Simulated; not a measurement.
# Pb: zone-centre modes as displacements

Pb (space group Cmcm, No. 63). The arrows show how the atoms move in two of the vibrations at the zone centre; half a period later all arrows turn round. Modes computed with PBEsol by linear response (a plane-wave cutoff of 420 eV and 12 × 12 × 8 k-points), at the computed lattice constants.

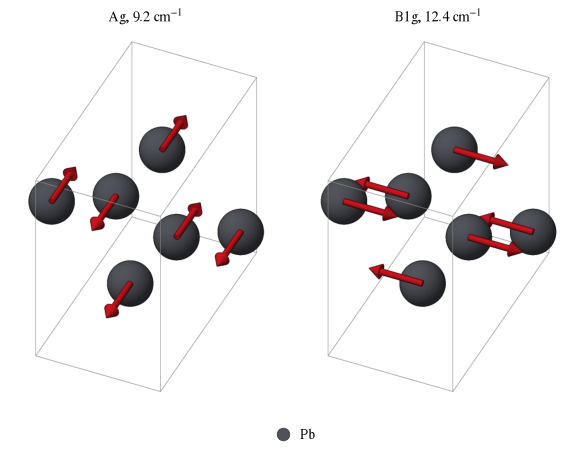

The Ag mode at 9.2 cm⁻¹. The B1g mode at 12.4 cm⁻¹.

Pb normally takes another structure (Fm3̄m).

The underlying crystal structure is not the ambient form of Pb, or its cell was measured under non-ambient conditions.

Cost of the run (DFPT phonons, PBEsol, Pb, 2 atoms, k-mesh 12×12×8, cutoff 420 eV): 16 s of wall time on 4 threads of Intel Xeon Platinum 8488C (Sapphire Rapids), shared host.
